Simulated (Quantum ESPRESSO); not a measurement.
# Vibrational modes of BaZrO₃

BaZrO₃ in the cubic space group Pm3̄m, a = 4.150 Å. Drawn are two of the zone-centre modes. The arrows give direction and relative size of each atom's displacement. Modes computed with LDA in Quantum ESPRESSO (a plane-wave cutoff of 1252 eV and 6 × 6 × 6 k-points), at the computed lattice constants.

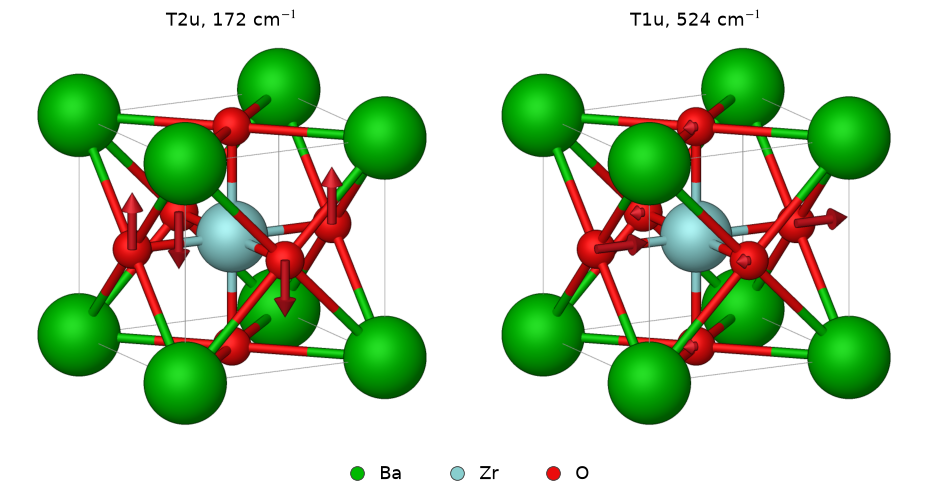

The T2u mode at 172 cm⁻¹ is threefold, so the motion can also point elsewhere; in it only O atoms move. It absorbs no infrared light. The T1u mode at 524 cm⁻¹ is threefold, so the motion can also point elsewhere; in it O has 97 % of the kinetic energy. It absorbs infrared light. For polar vibrations these are the transverse frequencies; the longitudinal partner, which the crystal's own electric field lifts, lies higher.

Wall times in the study that this comes from, which may hold more runs than are used here (LDA, BaZrO3, 5 atoms, k-mesh 6×6×6, cutoff 92 Ry), on shared hosts:

| program | run | hardware | wall time |
| --- | --- | --- | --- |
| Quantum ESPRESSO's pw.x | SCF | 4 MPI ranks of AMD EPYC 9B45 (Zen 5) | 9.8 s |
| Quantum ESPRESSO's ph.x | phonons by linear response | 4 MPI ranks of AMD EPYC 9B45 (Zen 5) | 4.8 min |
| Quantum ESPRESSO's dynmat.x | zone-centre modes, IR and Raman | 1 thread of AMD EPYC 9B45 (Zen 5) | 0.56 s |

Each time is that of one step. Some steps read the files of earlier runs, which need not all be listed here.

[This study's Quantum ESPRESSO runs used version 7.5.]
